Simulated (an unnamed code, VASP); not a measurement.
# SrHBrO in two plane-wave programs, part 2 of 2

Aim: how closely do two programs agree when they are given the same cell, functional and k mesh?  The cell is taken from a series of runs on this material, whose earlier steps may have relaxed or scaled it; both programs get it as it stands.

VASP 6.6.1 and the unnamed code.

So far: The starting structure; the unnamed code: single point, PBE with D3(BJ); VASP: single point, PBE with D3(BJ).

## Step 3: VASP: single point, PBE with D3(BJ) (continued)

Level of this step: PBE with D3(BJ); plane waves and PAW (Br_GW, Sr_sv_GW, H_GW, O_GW) (VASP).

Numbers of over 12 decimals in the logs are rounded to 6 here.

OUTCAR, selected parts (step 3):

```text
ion  position               nearest neighbor table
   1  0.452  0.452  0.618-
   2  0.354  0.354  0.382-
   3  0.155  0.155  0.579-   8 2.45   7 2.49   7 2.49
   4  0.652  0.652  0.421-   7 2.45   8 2.49   8 2.49
   5  0.821  0.821  0.543-   7 0.98
   6  0.985  0.985  0.457-   8 0.98
   7  0.734  0.734  0.536-   5 0.98   4 2.45   3 2.49   3 2.49
   8  0.073  0.073  0.464-   6 0.98   3 2.45   4 2.49   4 2.49

  LATTYP: Found a base centered orthorhombic cell.
 ALAT       =     4.3385780002
 B/A-ratio  =     2.5543295522
 C/A-ratio  =     4.5292058930

 Subroutine GETGRP returns: Found  4 space group operations
 (whereof  2 operations were pure point group operations)

The static configuration has the point symmetry C_1h.
 The point group associated with its full space group is C_2h.

 Found     13 irreducible k-points:

   k-points           NKPTS =     13   k-points in BZ     NKDIM =     13   number of bands    NBANDS=     32

   dimension x,y,z NGX =    50 NGY =   50 NGZ =  168
   dimension x,y,z NGXF=   100 NGYF=  100 NGZF=  336

   ENCUT  =  670.0 eV  49.24 Ry    7.02 a.u.  12.56 12.56 41.47*2*pi/ulx,y,z

   NELECT =      48.0000    total number of electrons

 k-points in reciprocal lattice and weights: Automatic mesh
   0.00000000  0.00000000  0.00000000       0.028
   0.16666667  0.00000000  0.00000000       0.111
   0.33333333  0.00000000  0.00000000       0.111
   0.50000000  0.00000000  0.00000000       0.056
   0.16666667  0.16666667  0.00000000       0.056
   0.33333333  0.16666667  0.00000000       0.111
   0.50000000  0.16666667  0.00000000       0.111
  -0.33333333  0.16666667  0.00000000       0.111
  -0.16666667  0.16666667  0.00000000       0.056
   0.33333333  0.33333333  0.00000000       0.056
   0.50000000  0.33333333  0.00000000       0.111
  -0.33333333  0.33333333  0.00000000       0.056
   0.50000000  0.50000000  0.00000000       0.028

 dipolmoment           0.000000      0.000000      0.000000 electrons x Angstroem

 average (electrostatic) potential at core
       1 -67.1479       2 -67.1479       3 -63.1342       4 -63.1342       5 -39.3660
       6 -39.3660       7 -77.1641       8 -77.1641

 E-fermi :  -3.6414

 k-point     1 :       0.0000    0.0000    0.0000
  band No.  band energies     occupation
    ...
     20      -4.6437      2.00000
     21      -4.5242      2.00000
     22      -4.2227      2.00000
     23      -4.0974      2.00000
     24      -3.9120      2.00000
     25       0.1901      0.00000
     26       0.9327      0.00000
     27       2.0623      0.00000
     28       2.3828      0.00000
     29       2.4862      0.00000
    ...

 k-point     2 :       0.1667    0.0000    0.0000
  band No.  band energies     occupation
    ...
     20      -4.6004      2.00000
     21      -4.4672      2.00000
     22      -4.3335      2.00000
     23      -4.1756      2.00000
     24      -4.1524      2.00000
     25       0.6452      0.00000
     26       1.2184      0.00000
     27       2.2252      0.00000
     28       2.4879      0.00000
     29       2.6176      0.00000
    ...

 k-point     3 :       0.3333    0.0000    0.0000
  band No.  band energies     occupation
    ...
     20      -4.6663      2.00000
     21      -4.5923      2.00000
     22      -4.4724      2.00000
     23      -4.1797      2.00000
     24      -4.1720      2.00000
     25       1.4670      0.00000
     26       1.7450      0.00000
     27       2.3664      0.00000
     28       2.4170      0.00000
     29       2.4686      0.00000
    ...

 Edisp (eV)   -0.86491

  energy-cutoff  :      670.00
  volume of cell :      472.40
      direct lattice vectors                 reciprocal lattice vectors
     5.950577388  0.000000000  0.000000000     0.168050919 -0.181733406  0.000000000
     4.368944394  4.040011898  0.000000000     0.000000000  0.247524024  0.000000000
     0.000000000  0.000000000 19.650313046     0.000000000  0.000000000  0.050889775

 POSITION                                       TOTAL-FORCE (eV/Angst)
 -----------------------------------------------------------------------------------
      4.66929      1.82799     12.15161        -0.018263     -0.007150     -0.003514
      3.64989      1.42890      7.49871         0.018263      0.007150      0.003514
      1.59526      0.62453     11.38548        -0.003117     -0.001220     -0.042392
      6.72391      2.63236      8.26483         0.003117      0.001220      0.042392
      8.47131      3.31645     10.67274        -0.119746     -0.046880      0.006974
     10.16739      3.98045      8.97758         0.119746      0.046880     -0.006974
      7.57054      2.96381     10.54019         0.065744      0.025738      0.020237
      0.74864      0.29309      9.11012        -0.065744     -0.025738     -0.020237
 -----------------------------------------------------------------------------------
    total drift:                               -0.000011     -0.000004      0.000012

  FREE ENERGIE OF THE ION-ELECTRON SYSTEM (eV)
  ---------------------------------------------------
  free  energy   TOTEN  =       -49.1713738528 eV

  energy  without entropy=      -49.1713738528  energy(sigma->0) =      -49.17137385

 vacuum level on the upper side and lower side of the slab         2.289         2.289

 total charge
# of ion       s       p       d       f       tot
--------------------------------------------------
    1        1.590   3.246   0.002   0.000   4.838
    2        1.590   3.246   0.002   0.000   4.838
    3        2.240   5.916   0.287   0.029   8.472
    4        2.240   5.916   0.287   0.029   8.472
    5        0.621   0.115   0.004   0.000   0.739
    6        0.621   0.115   0.004   0.000   0.739
    7        1.522   3.512   0.000   0.000   5.033
    8        1.522   3.512   0.000   0.000   5.033
--------------------------------------------------
tot         11.945  25.576   0.585   0.058  38.164

[... 3 further parts left out ...]
```

## Step 4: Differences

Known differences besides the PAW data sets themselves: the cutoff is 420 eV in the unnamed code and 670 eV in VASP; VASP leaves aspherical gradient terms in its spheres out (LASPH is not set), the unnamed code keeps them. Total energies have different zeros and are not compared.

The two programs side by side:

| quantity | unnamed code | VASP | difference |
| --- | --- | --- | --- |
| gap on the k mesh (eV) | 4.109 | 4.102 | +0.007 |

Forces (eV/Å; atoms numbered as in POSCAR):

| atom | unnamed code x, y, z | VASP x, y, z |
| --- | --- | --- |
| Br1 | -0.014, -0.006, -0.003 | -0.018, -0.007, -0.004 |
| Br2 | 0.014, 0.006, 0.003 | 0.018, 0.007, 0.004 |
| Sr3 | -0.002, -0.001, -0.042 | -0.003, -0.001, -0.042 |
| Sr4 | 0.002, 0.001, 0.042 | 0.003, 0.001, 0.042 |
| H5 | -0.151, -0.059, 0.000 | -0.120, -0.047, 0.007 |
| H6 | 0.150, 0.059, 0.000 | 0.120, 0.047, -0.007 |
| O7 | 0.085, 0.033, 0.025 | 0.066, 0.026, 0.020 |
| O8 | -0.085, -0.033, -0.025 | -0.066, -0.026, -0.020 |

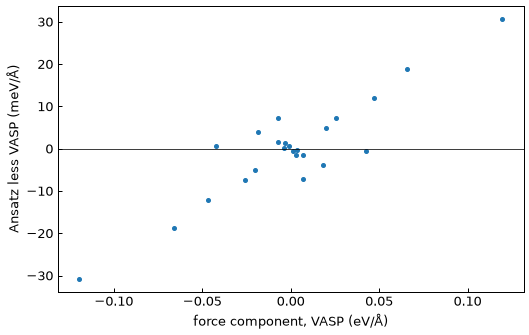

Difference of the force components against their size.

The forces differ by 12 meV/Å r.m.s., which is 25.7 % of the r.m.s. force of 0.04 eV/Å (both taken over all components).

## Step 5: Looking for the cause

How far does this hang on the set-up? Further runs change one program's set-up at a time, as the table lists.

| run | r.m.s. force difference (meV/Å) |
| --- | --- |
| as above | 12 |
| VASP with the data sets Br, Sr_sv, H_h and O_h and a cutoff of 1230 eV | 20 |

## Step 6: Results

```json
{
 "r.m.s. force difference (single point, PBE with D3(BJ))": "12 meV/Å"
}
```

**Reading.** The r.m.s. force difference is 12 meV/Å (single point, PBE with D3(BJ)), at about the 12 meV/Å picked in this series as the mark of a large difference. For single point, PBE with D3(BJ): no further run halves the r.m.s. force difference. How closely two codes agree says nothing of how well the functional describes the real material.

[Lines on the potential files, build, host, timing and source positions are cut from VASP's logs without a mark.]

[Logs are printed without paths, hosts, clocks, repeated set-up lines and the standing remarks that a program may print on its own settings, such as how far it seeks lower states.]

[Hosts, paths, dates, database ids (printed as entryN), source tags and the programs' standing remarks are cut or masked in the printed files.]
